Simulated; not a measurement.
# H₂Br (doublet): from Hartree-Fock to the top rungs at distance Br1–H2 along a hydrogen transfer = 1.460 Å, 6-31G

How much of the correlation energy of H₂Br (doublet) does each wave-function method recover here?

Computed with an electronic-structure code, Gaussian basis. Level: 6-31G, core rule «outside noble gas», up to 14 orbitals frozen.

To be run: UHF; CCSD(T) on ROHF; CCSD(T) on UHF; BCCD(T) on ROHF; CISD; CCSDT(Q) on ROHF; CCSDT(Q) on UHF; CISDTQ; CCSDTQ on ROHF; CASSCF and MRCISD+Q, 3 electrons in 3 orbitals; CASSCF and NEVPT2, 3 electrons in 3 orbitals; CASSCF and MRCISD+Q, 9 electrons in 6 orbitals; CASSCF and NEVPT2, 9 electrons in 6 orbitals; Full CI.

14 further runs of the same task are left out: 1 that didn't finish, 13 set aside as unsound or not needed.

**1. What is computed**

The geometry derives from fragments relaxed apart (PBE0/def2-TZVP) and kept rigid, so it is no stationary point. A hydrogen atom is moved between rigid fragments. No spin-orbit coupling is included. The filled d shell of Br may be among the frozen orbitals whatever the setting's name suggests; the logs give the count.

3 atoms, charge 0, spin multiplicity 2.

Atoms are counted from 1 here; the program's logs count them from 0.

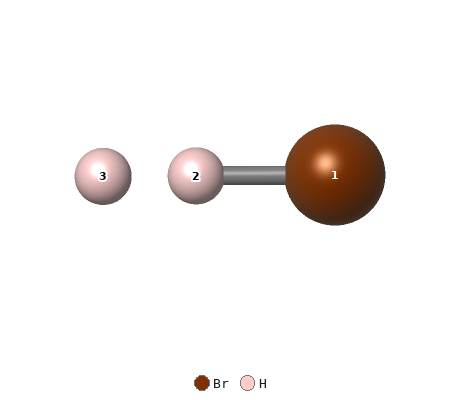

The structure; bromine brown, hydrogen pink; atoms are numbered from 1 in the order of the file.

As a file:

```
Br    0.0000    0.0000   -1.3000
H     0.0000    0.0000    0.1600
H     0.0000    0.0000    1.1400
```

In the tables R marks a restricted open-shell determinant and U an unrestricted one; 'pair' is the active space of 3 electrons in 3 orbitals; 'valence' is the active space of 9 electrons in 6 orbitals; energies count from the table's Hartree-Fock row.

**2. UHF**

The input, in.yaml:

```yaml
crystal:
  periodic: [false, false, false]
  atoms:
    - {symbol: Br, position_ang: [0.000000, 0.000000, -1.300000]}
    - {symbol: H, position_ang: [0.000000, 0.000000, 0.160000]}
    - {symbol: H, position_ang: [0.000000, 0.000000, 1.140000]}
basis:
  gaussian: {orbitals: 6-31G}
magnetization: {spin_polarized: true, initial_magnetization: 1}
hamiltonian: {xc: hf}
output: {orbitals: {seedname: orbitals}}
```

On the command line:

```
$ dft run in.yaml --threads 1 --pin off --events-out ev --progress --plain --max-ram 2393MiB
```

Log:

```text
Functional definition: HF
  name "HF"
  cite "Fock, Z. Phys. 61, 126 (1930) doi:10.1007/BF01340294"
  parent pbe
  exchange = exact_x
  correlation = 0
323 factors; integrals over basis functions are off by at most 6.5e-4 eV
mean field evaluation 1: about -70017.1418 eV, gradient 8.2e0 eV
mean field evaluation 2: about -70017.1439 eV, gradient 8.2e0 eV
mean field evaluation 4: about -70017.8343 eV, gradient 1.4e0 eV
mean field evaluation 8: about -70017.8603 eV, gradient 5.1e-4 eV
mean field -70017.86032821 eV, -2573.1089072512 hartree, gradient 2.5e-5 eV, S^2 0.780018; 0 other end points of the search recorded, 0 dependent functions left out
reference -70017.86032821 eV, -2573.1089072512 hartree; 19, 18 occupied and 14, 15 virtual orbitals, 323 factors
Total energy: -70017.86032821 eV, -2573.1089072512 hartree
```

Wall time 0.28 s (1 thread of Arm Neoverse V2, shared host).

From the report: ⟨S²⟩ of the determinant 0.780 (pure doublet: 0.75).

**3. CCSD(T) on ROHF**

in.yaml: that of step 2 with these lines changed.

```diff
@@ -8,4 +8,3 @@
   gaussian: {orbitals: 6-31G}
-magnetization: {spin_polarized: true, initial_magnetization: 1}
-hamiltonian: {xc: hf}
-output: {orbitals: {seedname: orbitals}}
+magnetization: {spin_polarized: false, initial_magnetization: 1}
+correlation: {method: ccsd_t, electrons: outside_noble_gas}
```

Same command.

Log, shortened:

```text
Functional definition: HF
  name "HF"
  cite "Fock, Z. Phys. 61, 126 (1930) doi:10.1007/BF01340294"
  parent pbe
[...]
323 factors; integrals over basis functions are off by at most 6.5e-4 eV
[...]
mean field -70017.64487910 eV, -2573.1009896426 hartree, gradient 2.7e-6 eV, S^2 0.750000; 4 other end points of the search recorded, 0 dependent functions left out
[...]
determinant -70017.64487910 eV, -2573.1009896426 hartree, with singles and doubles -70019.46785849 eV, -2573.1679828995 hartree
determinant -70015.35558199 eV, -2573.0168595257 hartree, with singles and doubles -70016.94082651 eV, -2573.0751161871 hartree
14 core orbitals not correlated: weight in the atoms' cores, before any rotation towards them, 1.000 or more for the frozen orbitals, at most 0.000 for the correlated occupied ones
reference -70017.64487910 eV, -2573.1009896426 hartree; 5, 4 occupied and 14, 15 virtual orbitals, 323 factors
second order -1.38400525 eV of doubles, -0.10497320 eV of singles
cycle   1  -1.83439821 eV  change   -2.0e-1 eV  update   7.7e-3
[...]
cycle   7  -1.84032377 eV  change   -8.3e-6 eV  update   6.0e-6
perturbative correction -0.01938990 eV, -0.0007125657 hartree
Total energy: -70019.50459277 eV, -2573.1693328596 hartree
```

Wall time 0.91 s (1 thread of Arm Neoverse V2, shared host).

From the report: correlation -1.8597 eV; T1 0.024; largest double amplitude 0.08.

**4. CCSD(T) on UHF**

in.yaml: that of step 3 with these lines changed.

```diff
@@ -8,3 +8,3 @@
   gaussian: {orbitals: 6-31G}
-magnetization: {spin_polarized: false, initial_magnetization: 1}
+magnetization: {spin_polarized: true, initial_magnetization: 1}
 correlation: {method: ccsd_t, electrons: outside_noble_gas}
```

The command is unchanged.

Log, shortened:

```text
Functional definition: HF
  name "HF"
  cite "Fock, Z. Phys. 61, 126 (1930) doi:10.1007/BF01340294"
  parent pbe
[...]
323 factors; integrals over basis functions are off by at most 6.5e-4 eV
[...]
mean field -70017.86032821 eV, -2573.1089072512 hartree, gradient 2.0e-6 eV, S^2 0.780018; 1 other end points of the search recorded, 0 dependent functions left out
determinant -70017.86032821 eV, -2573.1089072512 hartree, with singles and doubles -70019.46870947 eV, -2573.1680141725 hartree
determinant -70015.37756970 eV, -2573.0176675591 hartree, with singles and doubles -70016.94133876 eV, -2573.0751350120 hartree
14 core orbitals not correlated: weight in the atoms' cores, before any rotation towards them, 1.000 or more for the frozen orbitals, at most 0.000 for the correlated occupied ones
reference -70017.86032821 eV, -2573.1089072512 hartree; 5, 4 occupied and 14, 15 virtual orbitals, 323 factors
second order -1.27803111 eV of doubles, -0.00000000 eV of singles
cycle   1  -1.62012250 eV  change   -2.0e-1 eV  update   8.1e-3
[...]
cycle   8  -1.62656366 eV  change    4.1e-6 eV  update   2.1e-6
perturbative correction -0.01814758 eV, -0.0006669114 hartree
Total energy: -70019.50503945 eV, -2573.1693492745 hartree
```

Wall time 0.6 s (1 thread of Arm Neoverse V2, shared host).

From the report: ⟨S²⟩ of the determinant 0.780 (pure doublet: 0.75); correlation -1.6447 eV; T1 0.012; largest double amplitude 0.08.

**5. BCCD(T) on ROHF**

in.yaml: that of step 4 with these lines changed.

```diff
@@ -8,3 +8,3 @@
   gaussian: {orbitals: 6-31G}
-magnetization: {spin_polarized: true, initial_magnetization: 1}
-correlation: {method: ccsd_t, electrons: outside_noble_gas}
+magnetization: {spin_polarized: false, initial_magnetization: 1}
+correlation: {method: bccd_t, electrons: outside_noble_gas}
```

Same command.

Log, shortened:

```text
Functional definition: HF
  name "HF"
  cite "Fock, Z. Phys. 61, 126 (1930) doi:10.1007/BF01340294"
  parent pbe
[...]
323 factors; integrals over basis functions are off by at most 6.5e-4 eV
[...]
mean field -70017.64487910 eV, -2573.1009896426 hartree, gradient 2.7e-6 eV, S^2 0.750000; 4 other end points of the search recorded, 0 dependent functions left out
[...]
determinant -70017.64487910 eV, -2573.1009896426 hartree, with singles and doubles -70019.46785849 eV, -2573.1679828995 hartree
determinant -70015.35558199 eV, -2573.0168595257 hartree, with singles and doubles -70016.94082651 eV, -2573.0751161871 hartree
14 core orbitals not correlated: weight in the atoms' cores, before any rotation towards them, 1.000 or more for the frozen orbitals, at most 0.000 for the correlated occupied ones
reference -70017.64487910 eV, -2573.1009896426 hartree; 5, 4 occupied and 14, 15 virtual orbitals, 323 factors
second order -1.38400525 eV of doubles, -0.10497320 eV of singles
cycle   1  -1.83996643 eV  change   -2.0e-1 eV  update   1.1e-2
[...]
cycle   9  -1.83960431 eV  change   -2.8e-6 eV  update   1.6e-6
perturbative correction -0.02025576 eV, -0.0007443854 hartree
Total energy: -70019.50473917 eV, -2573.1693382396 hartree
```

It took 0.9 s on 1 thread of Arm Neoverse V2, shared host.

From the report: correlation -1.8599 eV; largest double amplitude 0.08.

**6. CISD**

in.yaml: that of step 5 with these lines changed.

```diff
@@ -9,2 +9,2 @@
 magnetization: {spin_polarized: false, initial_magnetization: 1}
-correlation: {method: bccd_t, electrons: outside_noble_gas}
+correlation: {active_space: {ras: {orbitals: [4, 1, 14], electrons: 9, max_holes: 2, max_particles: 2}, fixed_orbitals: true}}
```

The command is unchanged.

Log:

```text
Functional definition: HF
  name "HF"
  cite "Fock, Z. Phys. 61, 126 (1930) doi:10.1007/BF01340294"
  parent pbe
  exchange = exact_x
  correlation = 0
323 factors; integrals over basis functions are off by at most 6.5e-4 eV
mean field evaluation 1: about -70017.1180 eV, gradient 9.7e0 eV
mean field evaluation 2: about -70017.1201 eV, gradient 9.7e0 eV
mean field evaluation 4: about -70017.6217 eV, gradient 1.4e0 eV
mean field evaluation 8: about -70017.6447 eV, gradient 1.1e-1 eV
mean field evaluation 16: about -70015.3556 eV, gradient 2.8e-2 eV
mean field evaluation 32: about -70017.3757 eV, gradient 4.6e0 eV
mean field -70017.64487910 eV, -2573.1009896426 hartree, gradient 2.7e-6 eV, S^2 0.750000; 4 other end points of the search recorded, 0 dependent functions left out
reference -70017.64487910 eV, -2573.1009896426 hartree; 19, 18 occupied and 14, 15 virtual orbitals, 323 factors
state -70019.44510824 eV, -2573.1671468433 hartree
Total energy: -70019.44510824 eV, -2573.1671468433 hartree
```

Run time: 0.78 s. Hardware: 1 thread of Arm Neoverse V2, shared host.

From the report: 2,408 determinants.

**7. CCSDT(Q) on ROHF**

in.yaml: that of step 6 with these lines changed.

```diff
@@ -9,2 +9,2 @@
 magnetization: {spin_polarized: false, initial_magnetization: 1}
-correlation: {active_space: {ras: {orbitals: [4, 1, 14], electrons: 9, max_holes: 2, max_particles: 2}, fixed_orbitals: true}}
+correlation: {method: ccsdt_q, electrons: outside_noble_gas}
```

Same command.

Log, shortened:

```text
Functional definition: HF
  name "HF"
  cite "Fock, Z. Phys. 61, 126 (1930) doi:10.1007/BF01340294"
  parent pbe
[...]
500 factors; integrals over basis functions are off by at most 7.2e-8 eV
[...]
mean field -70017.64500591 eV, -2573.1009943030 hartree, gradient 2.3e-6 eV, S^2 0.750000; 3 other end points of the search recorded, 0 dependent functions left out
[...]
determinant -70017.64500591 eV, -2573.1009943030 hartree, with singles and doubles -70019.46810927 eV, -2573.1679921155 hartree
determinant -70015.35570987 eV, -2573.0168642252 hartree, with singles and doubles -70016.94103117 eV, -2573.0751237083 hartree
14 core orbitals not correlated: weight in the atoms' cores, before any rotation towards them, 1.000 or more for the frozen orbitals, at most 0.000 for the correlated occupied ones
reference -70017.64500591 eV, -2573.1009943030 hartree; 5, 4 occupied and 14, 15 virtual orbitals, 500 factors
second order -1.38410225 eV of doubles, -0.10497443 eV of singles
cycle   1  -1.72344078 eV  change   -2.3e-1 eV  update   4.4e-2
[...]
cycle  11  -1.86400526 eV  change   -2.6e-7 eV  update   5.9e-7
perturbative correction -0.00012548 eV, -0.0000046113 hartree
Total energy: -70019.50913666 eV, -2573.1694998442 hartree
```

Run time: 3.1 s. Hardware: 1 thread of Arm Neoverse V2, shared host.

From the report: correlation -1.8641 eV; T1 0.024; largest double amplitude 0.08.

**8. CCSDT(Q) on UHF**

in.yaml: that of step 7 with these lines changed.

```diff
@@ -8,3 +8,3 @@
   gaussian: {orbitals: 6-31G}
-magnetization: {spin_polarized: false, initial_magnetization: 1}
+magnetization: {spin_polarized: true, initial_magnetization: 1}
 correlation: {method: ccsdt_q, electrons: outside_noble_gas}
```

Same command.

Log, shortened:

```text
Functional definition: HF
  name "HF"
  cite "Fock, Z. Phys. 61, 126 (1930) doi:10.1007/BF01340294"
  parent pbe
[...]
500 factors; integrals over basis functions are off by at most 7.2e-8 eV
[...]
mean field -70017.86045794 eV, -2573.1089120191 hartree, gradient 2.6e-6 eV, S^2 0.780019; 1 other end points of the search recorded, 0 dependent functions left out
determinant -70017.86045794 eV, -2573.1089120191 hartree, with singles and doubles -70019.46895920 eV, -2573.1680233500 hartree
determinant -70015.37769862 eV, -2573.0176722968 hartree, with singles and doubles -70016.94154334 eV, -2573.0751425304 hartree
14 core orbitals not correlated: weight in the atoms' cores, before any rotation towards them, 1.000 or more for the frozen orbitals, at most 0.000 for the correlated occupied ones
reference -70017.86045794 eV, -2573.1089120191 hartree; 5, 4 occupied and 14, 15 virtual orbitals, 500 factors
second order -1.27812202 eV of doubles, -0.00000000 eV of singles
cycle   1  -1.49673828 eV  change   -2.2e-1 eV  update   4.1e-2
[...]
cycle  12  -1.64881625 eV  change    1.6e-7 eV  update   2.9e-7
perturbative correction -0.00007512 eV, -0.0000027605 hartree
Total energy: -70019.50934931 eV, -2573.1695076591 hartree
```

Wall time 2.7 s (1 thread of Arm Neoverse V2, shared host).

From the report: ⟨S²⟩ of the determinant 0.780 (pure doublet: 0.75); correlation -1.6489 eV; T1 0.011; largest double amplitude 0.08.

**9. CISDTQ**

in.yaml: that of step 8 with these lines changed.

```diff
@@ -8,3 +8,3 @@
   gaussian: {orbitals: 6-31G}
-magnetization: {spin_polarized: true, initial_magnetization: 1}
-correlation: {method: ccsdt_q, electrons: outside_noble_gas}
+magnetization: {spin_polarized: false, initial_magnetization: 1}
+correlation: {active_space: {ras: {orbitals: [4, 1, 14], electrons: 9, max_holes: 4, max_particles: 4}, fixed_orbitals: true}}
```

The command is unchanged.

Log:

```text
Functional definition: HF
  name "HF"
  cite "Fock, Z. Phys. 61, 126 (1930) doi:10.1007/BF01340294"
  parent pbe
  exchange = exact_x
  correlation = 0
323 factors; integrals over basis functions are off by at most 6.5e-4 eV
mean field evaluation 1: about -70017.1180 eV, gradient 9.7e0 eV
mean field evaluation 2: about -70017.1201 eV, gradient 9.7e0 eV
mean field evaluation 4: about -70017.6217 eV, gradient 1.4e0 eV
mean field evaluation 8: about -70017.6447 eV, gradient 1.1e-1 eV
mean field evaluation 16: about -70015.3556 eV, gradient 2.8e-2 eV
mean field evaluation 32: about -70017.3757 eV, gradient 4.6e0 eV
mean field -70017.64487910 eV, -2573.1009896426 hartree, gradient 2.7e-6 eV, S^2 0.750000; 4 other end points of the search recorded, 0 dependent functions left out
reference -70017.64487910 eV, -2573.1009896426 hartree; 19, 18 occupied and 14, 15 virtual orbitals, 323 factors
state -70019.50799147 eV, -2573.1694577592 hartree
Total energy: -70019.50799147 eV, -2573.1694577592 hartree
```

Wall time 5 s (1 thread of Arm Neoverse V2, shared host).

From the report: 340,546 determinants.

**10. CCSDTQ on ROHF**

in.yaml: that of step 9 with these lines changed.

```diff
@@ -9,2 +9,2 @@
 magnetization: {spin_polarized: false, initial_magnetization: 1}
-correlation: {active_space: {ras: {orbitals: [4, 1, 14], electrons: 9, max_holes: 4, max_particles: 4}, fixed_orbitals: true}}
+correlation: {method: ccsdtq, electrons: outside_noble_gas}
```

The command is unchanged.

Log, shortened:

```text
Functional definition: HF
  name "HF"
  cite "Fock, Z. Phys. 61, 126 (1930) doi:10.1007/BF01340294"
  parent pbe
[...]
500 factors; integrals over basis functions are off by at most 7.2e-8 eV
[...]
mean field -70017.64500591 eV, -2573.1009943030 hartree, gradient 2.3e-6 eV, S^2 0.750000; 3 other end points of the search recorded, 0 dependent functions left out
[...]
determinant -70017.64500591 eV, -2573.1009943030 hartree, with singles and doubles -70019.46810927 eV, -2573.1679921155 hartree
determinant -70015.35570987 eV, -2573.0168642252 hartree, with singles and doubles -70016.94103117 eV, -2573.0751237083 hartree
14 core orbitals not correlated: weight in the atoms' cores, before any rotation towards them, 1.000 or more for the frozen orbitals, at most 0.000 for the correlated occupied ones
reference -70017.64500591 eV, -2573.1009943030 hartree; 5, 4 occupied and 14, 15 virtual orbitals, 500 factors
second order -1.38410225 eV of doubles, -0.10497443 eV of singles
cycle   1  -1.72344078 eV  change   -2.3e-1 eV  update   4.4e-2
[...]
cycle  11  -1.86420412 eV  change    1.3e-7 eV  update   7.0e-7
Total energy: -70019.50921003 eV, -2573.1695025408 hartree
```

Wall time 23 s (1 thread of Arm Neoverse V2, shared host); peak memory 0.31 GiB.

From the report: correlation -1.8642 eV; T1 0.024; largest double amplitude 0.08.

**11. CASSCF and MRCISD+Q, 3 electrons in 3 orbitals**

in.yaml: that of step 10 with these lines changed.

```diff
@@ -9,2 +9,2 @@
 magnetization: {spin_polarized: false, initial_magnetization: 1}
-correlation: {method: ccsdtq, electrons: outside_noble_gas}
+correlation: {method: fic_mrcisd_q, electrons: outside_noble_gas, active_space: {window: {electrons: 3, orbitals: 3}}}
```

Same command.

Log, shortened:

```text
Functional definition: HF
  name "HF"
  cite "Fock, Z. Phys. 61, 126 (1930) doi:10.1007/BF01340294"
  parent pbe
[...]
323 factors; integrals over basis functions are off by at most 6.5e-4 eV
[...]
mean field -70017.64487910 eV, -2573.1009896426 hartree, gradient 2.7e-6 eV, S^2 0.750000; 4 other end points of the search recorded, 0 dependent functions left out
reference -70017.64487910 eV, -2573.1009896426 hartree; 19, 18 occupied and 14, 15 virtual orbitals, 323 factors
state -70018.32250838 eV, -2573.1258920593 hartree
contracted CI cycle   1: correlation 0.00000000 eV, 0.0000000000 hartree, residual 9.61e0 eV
contracted CI cycle   2: correlation -1.11553712 eV, -0.0409952332 hartree, residual 1.36e0 eV
contracted CI cycle   3: correlation -1.14680607 eV, -0.0421443456 hartree, residual 3.30e-1 eV
contracted CI cycle   4: correlation -1.14824351 eV, -0.0421971707 hartree, residual 9.07e-2 eV
contracted CI cycle   5: correlation -1.14838076 eV, -0.0422022145 hartree, residual 3.54e-2 eV
contracted CI cycle   6: correlation -1.14840325 eV, -0.0422030412 hartree, residual 1.34e-2 eV
contracted CI cycle   7: correlation -1.14840629 eV, -0.0422031529 hartree, residual 4.10e-3 eV
contracted CI cycle   8: correlation -1.14840652 eV, -0.0422031612 hartree, residual 9.27e-4 eV
state -70018.32250838 eV, -2573.1258920593 hartree; corrected -70019.49519470 eV, -2573.1689874866 hartree
Total energy: -70019.49519470 eV, -2573.1689874866 hartree
```

It took 0.81 s on 1 thread of Arm Neoverse V2, shared host.

From the report: 9 determinants; active occupations 1.97, 1.00, 0.03.

**12. CASSCF and NEVPT2, 3 electrons in 3 orbitals**

in.yaml: that of step 11 with these lines changed.

```diff
@@ -9,2 +9,2 @@
 magnetization: {spin_polarized: false, initial_magnetization: 1}
-correlation: {method: fic_mrcisd_q, electrons: outside_noble_gas, active_space: {window: {electrons: 3, orbitals: 3}}}
+correlation: {method: sc_nevpt2, electrons: outside_noble_gas, active_space: {window: {electrons: 3, orbitals: 3}}}
```

Launched as before.

Log:

```text
Functional definition: HF
  name "HF"
  cite "Fock, Z. Phys. 61, 126 (1930) doi:10.1007/BF01340294"
  parent pbe
  exchange = exact_x
  correlation = 0
323 factors; integrals over basis functions are off by at most 6.5e-4 eV
mean field evaluation 1: about -70017.1180 eV, gradient 9.7e0 eV
mean field evaluation 2: about -70017.1201 eV, gradient 9.7e0 eV
mean field evaluation 4: about -70017.6217 eV, gradient 1.4e0 eV
mean field evaluation 8: about -70017.6447 eV, gradient 1.1e-1 eV
mean field evaluation 16: about -70015.3556 eV, gradient 2.8e-2 eV
mean field evaluation 32: about -70017.3757 eV, gradient 4.6e0 eV
mean field -70017.64487910 eV, -2573.1009896426 hartree, gradient 2.7e-6 eV, S^2 0.750000; 4 other end points of the search recorded, 0 dependent functions left out
reference -70017.64487910 eV, -2573.1009896426 hartree; 19, 18 occupied and 14, 15 virtual orbitals, 323 factors
state -70018.32250838 eV, -2573.1258920593 hartree
state -70018.32250838 eV, -2573.1258920593 hartree; corrected -70019.32458415 eV, -2573.1627176645 hartree
Total energy: -70019.32458415 eV, -2573.1627176645 hartree
```

It took 0.69 s on 1 thread of Arm Neoverse V2, shared host.

From the report: 9 determinants; active occupations 1.97, 1.00, 0.03.

**13. CASSCF and MRCISD+Q, 9 electrons in 6 orbitals**

in.yaml: that of step 12 with these lines changed.

```diff
@@ -9,2 +9,2 @@
 magnetization: {spin_polarized: false, initial_magnetization: 1}
-correlation: {method: sc_nevpt2, electrons: outside_noble_gas, active_space: {window: {electrons: 3, orbitals: 3}}}
+correlation: {method: fic_mrcisd_q, electrons: outside_noble_gas, active_space: {window: {electrons: 9, orbitals: 6}, shells: [{species: Br, l: s, shell: 4}, {species: Br, l: p, shell: 4}, {species: H, l: s, shell: 1}]}}
```

Launched as before.

Log, shortened:

```text
Functional definition: HF
  name "HF"
  cite "Fock, Z. Phys. 61, 126 (1930) doi:10.1007/BF01340294"
  parent pbe
[...]
500 factors; integrals over basis functions are off by at most 7.2e-8 eV
[...]
mean field -70017.64500591 eV, -2573.1009943030 hartree, gradient 2.3e-6 eV, S^2 0.750000; 3 other end points of the search recorded, 0 dependent functions left out
reference -70017.64500591 eV, -2573.1009943030 hartree; 19, 18 occupied and 14, 15 virtual orbitals, 500 factors
state -70018.36620276 eV, -2573.1274977980 hartree
contracted CI cycle   1: correlation 0.00000000 eV, 0.0000000000 hartree, residual 9.51e0 eV
contracted CI cycle   2: correlation -1.06649337 eV, -0.0391929083 hartree, residual 1.58e0 eV
contracted CI cycle   3: correlation -1.10559657 eV, -0.0406299245 hartree, residual 3.51e-1 eV
contracted CI cycle   4: correlation -1.10761209 eV, -0.0407039936 hartree, residual 7.80e-2 eV
contracted CI cycle   5: correlation -1.10771404 eV, -0.0407077401 hartree, residual 1.77e-2 eV
contracted CI cycle   6: correlation -1.10771843 eV, -0.0407079014 hartree, residual 3.73e-3 eV
contracted CI cycle   7: correlation -1.10771862 eV, -0.0407079085 hartree, residual 8.19e-4 eV
state -70018.36620276 eV, -2573.1274977980 hartree; corrected -70019.49622108 eV, -2573.1690252057 hartree
Total energy: -70019.49622108 eV, -2573.1690252057 hartree
Checks for a lower state left out: starts, orbital_swaps
```

It took 0.84 s on 1 thread of Arm Neoverse V2, shared host.

From the report: 32 determinants; active occupations 2.00, 2.00, 2.00, 1.97, 1.00, 0.03.

[end of part 1 of 2]
